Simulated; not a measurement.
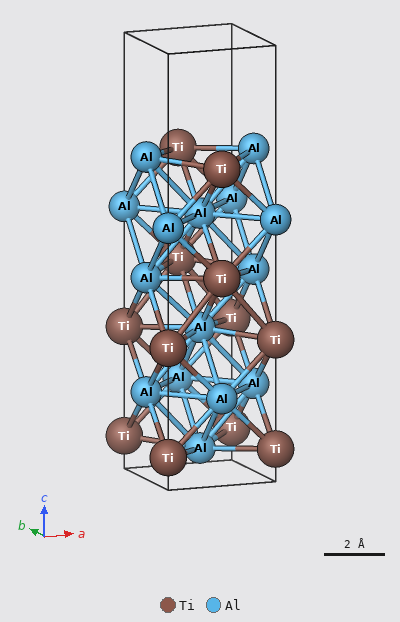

Figure 1. The structure (ball-and-stick view of the cell of the calculation, seen slightly off an axis). An atom can appear more than once, as a periodic image. Near neighbours in the periodic cell (some may lie outside the picture): Ti has 10 Al at 2.72 to 2.87 Å and 2 Ti at 2.99 Å; Ti has 8 Al at 2.72 to 2.80 Å; Al has 8 Al at 2.80 to 2.88 Å and 4 Ti at 2.72 to 2.75 Å; Al has 6 Al at 2.71 to 2.88 Å and 6 Ti at 2.80 to 2.87 Å; Al has 4 Al at 2.86 to 2.88 Å and 4 Ti at 2.80 Å.

## Run report: TiAl₂, single-point calculation

The run: single-point calculation of TiAl₂ (Pmma, 12 atoms in the cell). Method and program: DFT r2SCAN, scalar-relativistic, plane waves, PAW, no spin polarisation.

The structure derives from an entry of the Crystallography Open Database. It belongs to a series of runs on one base structure; here: the crystal opened by +3.00 A across the cut. Figures and captions count atoms from 1; the log counts them from 0 in places.

What the program printed
```
Engine: dft, x86_64-unknown-linux-gnu
Pseudopotentials: kind: paw
Pseudopotential: Ti, paw, valence charge 12, recommended cutoff 500 eV (meta_gga), Ti.paw
Pseudopotential: Al, paw, valence charge 3, recommended cutoff 500 eV (meta_gga), Al.paw
Functional definition: r2SCAN
  parameter k0 = 0.174
  parameter k1 = 0.065
  parameter a1 = 4.9479
  exchange = r2scan_x(k0 = k0, k1 = k1, a1 = a1)
  correlation = r2scan_c
Crystal: 12 atoms, lattice volume = 235.443 Å³
Basis set: ecut = 500 eV, 5955 PW (Γ), exchange–correlation on 120×120×480 points (64 copies of the dense FFT grid, shifted against one another)
Bands: 48, of which v1, the nominal top of the filled ones, is band 36 counted from 1 (35 counted from 0)
Symmetry: 8 space group operations
Space group: Pmma (ITA 51), of the structure as read, at distance tolerance 6.2e-5 Å
k-points: 147 of 576
Non-local potential: Ti, projectors of the file, l = 0: 3, l = 1: 2, l = 2: 3, l = 3: 1
Non-local potential: Al, projectors of the file, l = 0: 2, l = 1: 2, l = 2: 1
PAW form: soft (Blöchl's): semilocal exchange-correlation on the pseudo side does not see the compensation charge
PAW frozen core: Ti, regenerated for the run's functional (the file was generated under x = pbe(κ = 0.804, μ = 0.2195149727645171), c = pbe(β = 0.06672455060314922))
PAW frozen core: Al, regenerated for the run's functional (the file was generated under x = pbe(κ = 0.804, μ = 0.2195149727645171), c = pbe(β = 0.06672455060314922))
PAW one-centre angular grid: Ti, 590 points (default); XC on 160 Gauss nodes
PAW one-centre angular grid: Al, 302 points (default); XC on 160 Gauss nodes
Initial density: superposition of atomic densities (neutral atoms: chi_scale 0, normalization atom), corrected by the library's trained network
Initial wavefunctions: pseudopotential atomic-orbital guess
Functional: x = r2scan, c = r2scan; τ floored in thin density (d = 2e-4 eV/Å³)
SCF iter   1: F=—  HF=-14343.126923 eV  |F-HF|=—  |Δ(HF+E_count)|=         —  Δρ=1.38e-2  dr2=6.35e-1  dr2_τ=9.44e-2  ethr=1.77e-3  ⟨swp⟩=8.4  Hψ=33411  notcnv=0
preconditioner: auto → LDOS  [metal: Δε(μ)=0.017 eV  Ē_g=4.888 eV  σ=0.150 eV  W_gap=0.06  n_scr=38 (ndim 8)  ℏωp=15.3 eV  f_vac=0.081  D(μ)=5.40/eV (n_scr^D=36)  β→1.0]
SCF iter   2: F=—  HF=-14343.254888 eV  |F-HF|=—  |Δ(HF+E_count)|=   1.28e-1  Δρ=9.62e-3  dr2=2.89e-1  dr2_τ=2.80e-2  ethr=8.83e-4  ⟨swp⟩=3.0  Hψ=15046  notcnv=0  defer=454
SCF iter   3: F=—  HF=-14343.218457 eV  |F-HF|=—  |Δ(HF+E_count)|=   3.64e-2  Δρ=2.09e-3  dr2=2.00e-2  dr2_τ=3.28e-4  ethr=4.01e-4  ⟨swp⟩=2.1  Hψ=10352  notcnv=0  defer=454
SCF iter   4: F=—  HF=-14343.217425 eV  |F-HF|=—  |Δ(HF+E_count)|=   1.03e-3  Δρ=5.88e-4  dr2=1.12e-3  dr2_τ=1.65e-5  ethr=2.78e-5  ⟨swp⟩=2.1  Hψ=8575  notcnv=0  defer=454
SCF iter   5: F=—  HF=-14343.217225 eV  |F-HF|=—  |Δ(HF+E_count)|=   2.01e-4  Δρ=9.89e-5  dr2=3.38e-5  dr2_τ=2.23e-6  ethr=1.55e-6  ⟨swp⟩=2.7  Hψ=13204  notcnv=0  defer=454
SCF iter   6: F=—  HF=-14343.217201 eV  |F-HF|=—  |Δ(HF+E_count)|=   2.33e-5  Δρ=4.82e-5  dr2=1.51e-5  dr2_τ=2.61e-7  ethr=4.69e-8  ⟨swp⟩=2.7  Hψ=12900  notcnv=0  defer=454
SCF iter   7: F=—  HF=-14343.217202 eV  |F-HF|=—  |Δ(HF+E_count)|=   8.29e-7  Δρ=2.63e-5  dr2=3.36e-6  dr2_τ=2.74e-8  ethr=2.10e-8  ⟨swp⟩=1.8  Hψ=7068  notcnv=0  defer=454
SCF iter   8: F=—  HF=-14343.217202 eV  |F-HF|=—  |Δ(HF+E_count)|=   8.61e-8  Δρ=5.32e-6  dr2=1.39e-7  dr2_τ=4.09e-9  ethr=4.67e-9  ⟨swp⟩=2.0  Hψ=7729  notcnv=0  defer=454
SCF iter   9: F=-14343.217202 eV  HF=-14343.217202 eV  |F-HF|=2.51e-9  |Δ(HF+E_count)|=   9.14e-9  Δρ=1.63e-6  dr2=7.79e-9  dr2_τ=2.55e-10  ethr=1.39e-10  ⟨swp⟩=18.9  Hψ=51668  notcnv=0
SCF 1 converged in 9 iterations: F = -14343.217202 eV  dr2 = 7.79e-9
  greatest PAW one-centre occupation: 1.001 electrons in one spin orbital (limit 2), on the Ti atom at site 2 (counted from 0), in its partial waves of l = 1
```

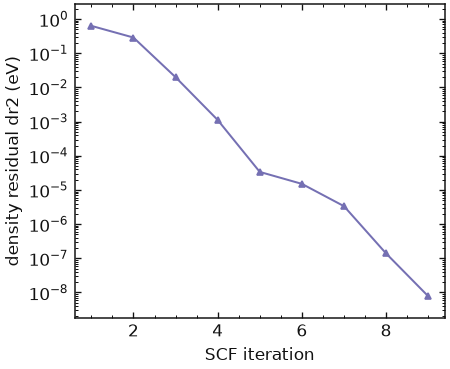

Figure 2. Convergence of the self-consistent field: density residual dr2 against the SCF iteration. The residual falls at every step.

```
SCF converged after 9 iterations
Free energy (F): -14343.217202 eV
Harris-Foulkes:  -14343.217202 eV  (|F-HF|=2.51e-9)
Internal energy: -14343.153284 eV  (E = F + TS)
E sigma→0 (E₀):  -14343.185243 eV
Entropy (-TS):   -0.063919 eV (-5.327 meV/atom)
Fermi energy:    7.634797 eV
--- Per-component energies (eV) ---
  E_band       = -889.487918
  E_kinetic    = 1274.746314
  E_local      = -7391.015330  (includes V_loc(G=0)·N_el)
  E_nonlocal   = 113.886323
  E_hartree    = 3298.752659
  E_xc         = -664.159198
  E_vxc        = -777.905603  (∫ρ·V_xc dr)
  E_paw        = -8015.681109  (= ΣΔE_a)
  E_vpaw       = -752.726825  (= ΣTr[D̂ρ^β])
  E_aug_tail   = 0.000369  (compensation charges beyond the density's cutoff)
  E_vtau       = 46.023154  (kinetic-family band-sum trace: ∫τ·v_τ [+ j·A + Jᵃ·Aᵃ] dr)
  E_ewald      = -2958.188620
  E_core_change = -1.494693  (= ΣΔE_core)
  E_smearing   = -0.063919  (= −TS)
  E_closure    = -0.000000  (closes the sum)
  Σ components = -14343.217202   (vs F -14343.217202, Δ=0.00e0)
--- Forces (eV/Å), atoms counted from 1 ---
  atom   1  Ti     0.00000000    -0.11625149    -0.00000000
  atom   2  Ti     0.00000000     0.40705911    -0.00000000
  atom   3  Ti    -0.00000000    -0.40705911     0.00000000
  atom   4  Ti    -0.00000000     0.11625149     0.00000000
  atom   5  Al    -0.00000000     0.24864149     0.00000000
  atom   6  Al     0.00000000    -0.24864149    -0.00000000
  atom   7  Al    -0.00000000    -0.05751344    -0.00000000
  atom   8  Al    -0.00000000     0.13394214    -0.00000000
  atom   9  Al     0.00000000    -0.13394214     0.00000000
  atom  10  Al     0.00000000     0.05751344     0.00000000
  atom  11  Al     0.00000000     0.28132335     0.00000000
  atom  12  Al    -0.00000000    -0.28132335    -0.00000000
  max |Σ_I F_I| component: 0.00e0 eV/Å
--- Stress (GPa, compression-positive) ---
       -2.698111       0.000000      -0.000000
        0.000000      -1.114166      -0.000000
       -0.000000      -0.000000      -3.464303
  P = ⅓ Tr σ = -2.4255 GPa (-24.255 kbar)
--- Band table (eV; the first three rows and the last of 147) ---
  k-point 0: bands = ["-51.7344", "-51.7344", "-51.4843", "-51.4532", "-27.1181", "-27.1179", "-26.8795", "-26.8795", "-26.8685", "-26.8685", "-26.7886", "-26.7544", "-26.7421", "-26.7205", "-26.6143", "-26.5892", "-2.8357", "-2.4028", "-0.6275", "0.8493", "2.3801", "4.1339", "5.4035", "5.4512", "5.5133", "5.5824", "5.7672", "5.8428", "6.0138", "6.2981", "6.3379", "6.8121", "6.8868", "6.9661", "7.2768", "7.9291", "8.2521", "8.3245", "8.3558", "8.3675", "8.4765", "8.5283", "8.7902", "8.8060", "9.1745", "9.3228", "9.4179", "9.5362"]
  k-point 1: bands = ["-51.7344", "-51.7344", "-51.4843", "-51.4532", "-27.1180", "-27.1180", "-26.8795", "-26.8795", "-26.8685", "-26.8685", "-26.7886", "-26.7544", "-26.7421", "-26.7205", "-26.6143", "-26.5892", "-2.8349", "-2.4046", "-0.6204", "0.8249", "2.4351", "4.0473", "5.4178", "5.4474", "5.5133", "5.5824", "5.7673", "5.8427", "6.1245", "6.2914", "6.3619", "6.7694", "6.8121", "6.9661", "7.3250", "7.9291", "8.2492", "8.3239", "8.3564", "8.3718", "8.4831", "8.5222", "8.7822", "8.8059", "9.2205", "9.2819", "9.4583", "9.5499"]
  k-point 2: bands = ["-51.7344", "-51.7344", "-51.4843", "-51.4532", "-27.1180", "-27.1180", "-26.8795", "-26.8795", "-26.8685", "-26.8685", "-26.7886", "-26.7544", "-26.7421", "-26.7205", "-26.6143", "-26.5892", "-2.8341", "-2.4064", "-0.6132", "0.8013", "2.4927", "3.9619", "5.4335", "5.4395", "5.5134", "5.5824", "5.7674", "5.8426", "6.2395", "6.2780", "6.4938", "6.5541", "6.8121", "6.9662", "7.3640", "7.9291", "8.2464", "8.3232", "8.3571", "8.3764", "8.4895", "8.5158", "8.7741", "8.8059", "9.2542", "9.3026", "9.4854", "9.5622"]
  k-point 146: bands = ["-51.7329", "-51.7329", "-51.4671", "-51.4671", "-27.1146", "-27.1146", "-26.8983", "-26.8983", "-26.8828", "-26.8828", "-26.7876", "-26.7876", "-26.7554", "-26.7554", "-26.5934", "-26.5934", "1.0340", "1.0340", "2.0255", "2.0255", "2.1297", "2.1297", "2.7023", "2.7023", "3.1812", "3.1812", "4.6963", "4.6963", "4.9730", "4.9730", "5.7937", "5.7937", "6.3283", "6.3283", "7.3517", "7.3517", "7.4556", "7.4556", "8.0938", "8.0938", "9.0003", "9.0003", "9.0742", "9.0742", "9.4252", "9.4252", "9.4765", "9.4765"]
```

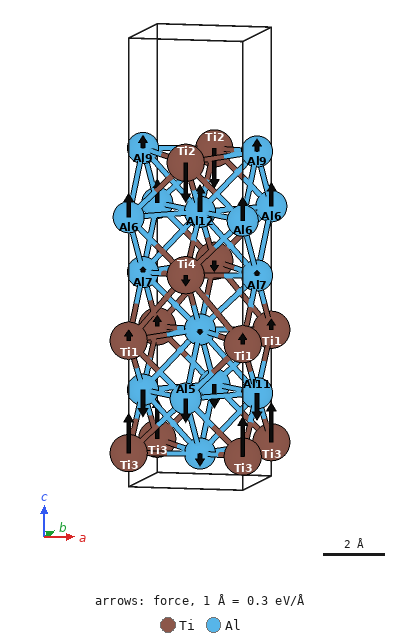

Figure 3. Forces on the atoms as black arrows (ball-and-stick view of the cell of the calculation, seen slightly off an axis; atoms are numbered from 1 in the order of the input). The largest act on Ti2, Ti3 (0.41 eV/Å); Al11, Al12 (0.28 eV/Å); Al5, Al6 (0.25 eV/Å); Al8, Al9 (0.13 eV/Å). The geometry is not a stationary point of this energy.

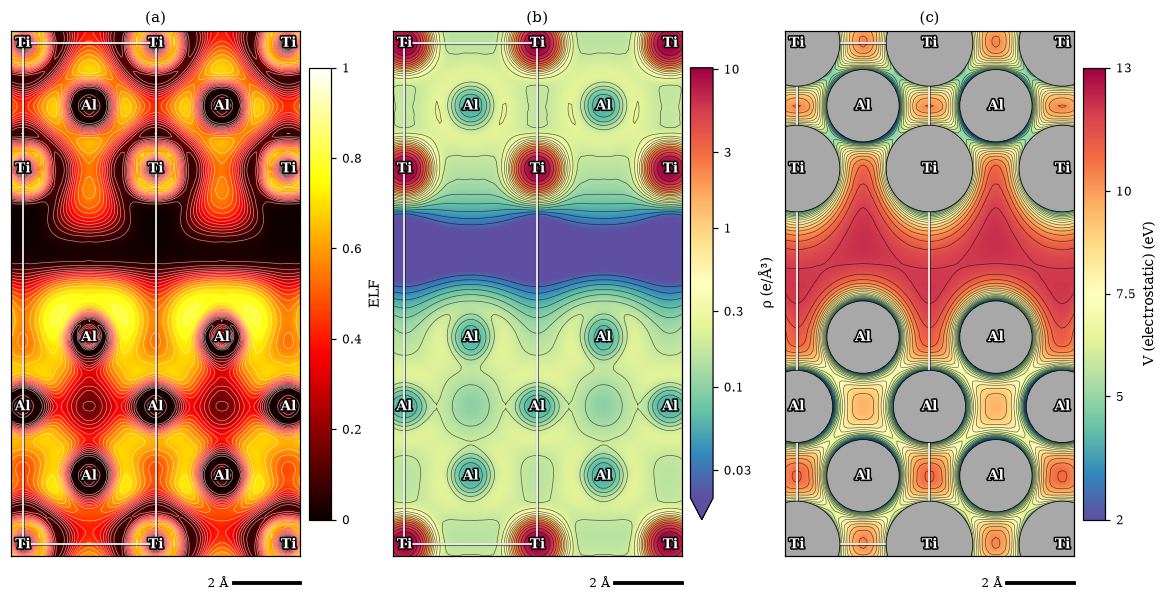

Figure 4. (a) electron localisation function; (b) valence charge density (pseudo); (c) electrostatic potential (local pseudopotential plus Hartree) felt by an electron on the (100) plane of the conventional cell. Grey discs, where drawn, cover atomic cores. The section cuts through Ti and Al sites. Ti–Al (2.75 Å): ρ is about 0.22 e/Å³ halfway; the ELF is about 0.30 at the midpoint; no shared electron pair. Al–Al (2.89 Å): the density is about 0.21 e/Å³ at the midpoint; the ELF peaks at about 0.65 between the atoms. Away from the nuclei the density in this plane falls to 0.006 e/Å³ at its lowest. The strong features right at Ti lie inside the PAW spheres (semicore, d or f shells) and say nothing about bonding. Outside the cores the potential energy rises away from the atoms and is highest about 2.8 Å from the nearest atoms; outside the discs it spans about 10 eV, and its zero is arbitrary. Core electrons are frozen (PAW), so the fields are smoothed inside the atomic spheres.

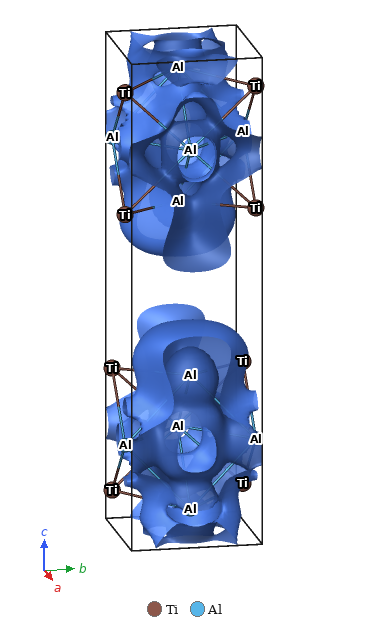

Figure 5. Isosurface of the electron localisation function at 0.6 (blue), seen slightly off an axis. Only the valence region is drawn (cores and ρ < 0.01 e/Å³ removed). Sticks mark near contacts. The outline is the cell set on symmetry axes. The ELF exceeds this value in sheets that run through the cell in two directions, counted in one cell of 12 atoms. Along the contacts the grid gives the following. Al–Al (2.71 Å): the ELF peaks at about 0.70 between the atoms. Ti–Al (2.72 Å): the ELF is about 0.35 at the midpoint; no localised pair between them.

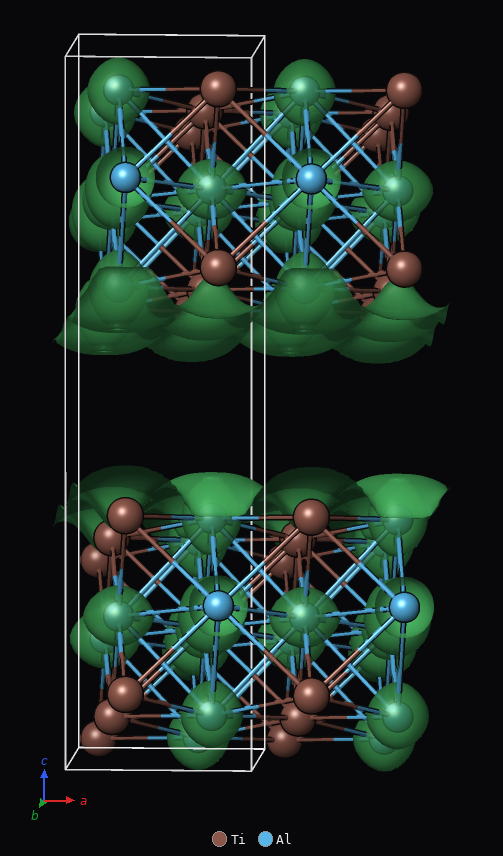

Figure 6. Isosurface of the valence pseudo-density at 0.15 e/Å³ (green), seen at an oblique angle. Sticks mark near contacts. The outline is the cell set on symmetry axes. At this value the density is joined into sheets; it holds about 95 % of the electrons treated as valence (semicore included). On the grid the lowest density along these lines, outside the cores, is 0.24 e/Å³ (Al–Al, 2.71 Å), 0.23 e/Å³ (Ti–Al, 2.72 Å), 0.2 e/Å³ (Ti–Ti, 2.99 Å) and 0.23 e/Å³ (Al–Al, 2.80 Å).

This output came from the following input.

Input file
```yaml
crystal:
  lattice:
    - [-3.9133510124, 0.0, 0.0]
    - [0.0, 0.0, -3.992863481]
    - [0.0, -15.0678873827, 0.0]
  atoms:
    - { symbol: Ti, position: [0.0, 0.0, 0.325500264] }
    - { symbol: Ti, position: [0.5, 0.0, 0.7259508075] }
    - { symbol: Ti, position: [0.0, 1.0, 0.0749502794] }
    - { symbol: Ti, position: [0.5, 1.0, 0.4754008229] }
    - { symbol: Al, position: [0.5, 1.0, 0.2002252717] }
    - { symbol: Al, position: [1.0, 1.0, 0.6006758152] }
    - { symbol: Al, position: [0.0, 0.5, 0.4624580566] }
    - { symbol: Al, position: [0.5, 0.5, 0.0620075132] }
    - { symbol: Al, position: [0.0, 0.5, 0.7388935738] }
    - { symbol: Al, position: [0.5, 0.5, 0.3384430303] }
    - { symbol: Al, position: [0.0, 0.5, 0.2002252717] }
    - { symbol: Al, position: [0.5, 0.5, 0.6006758152] }
basis:
  ecutwfc: 500
kpoints:
  mp_grid: { grid: [12, 12, 4] }
hamiltonian:
  xc: r2scan
scf:
  occupations: { method: gaussian, width: 0.15 }
output:
  forces: true
  stress: true
  eigenvalues: true
  write_density: true
  write_potential: true
  elf: true
  volumetric_format: npy
```

Launch command:
```bash
dft run input.yaml --threads 2 --pin off --max-ram 5120MiB --backend cpu --events-out ev --progress --plain --runs-dir out
```

Summary

- outcome: converged
- space group (tolerance 0.01 Å): Pmma (51)
- electrons treated: 72
- free energy: −14343.2172 eV
- Fermi energy: 7.635 eV
- gap on the k-point mesh: none (metallic)
- pressure: −2.43 GPa
- largest force (length of the vector): 0.407 eV/Å
- hardware: 2 threads of Intel Xeon @ 2.50GHz (Skylake/Cascade Lake), 189 GiB of memory available, shared host
- wall time: 4.5 min (CPU time 8.7 min)
- peak memory: 1.9 GiB
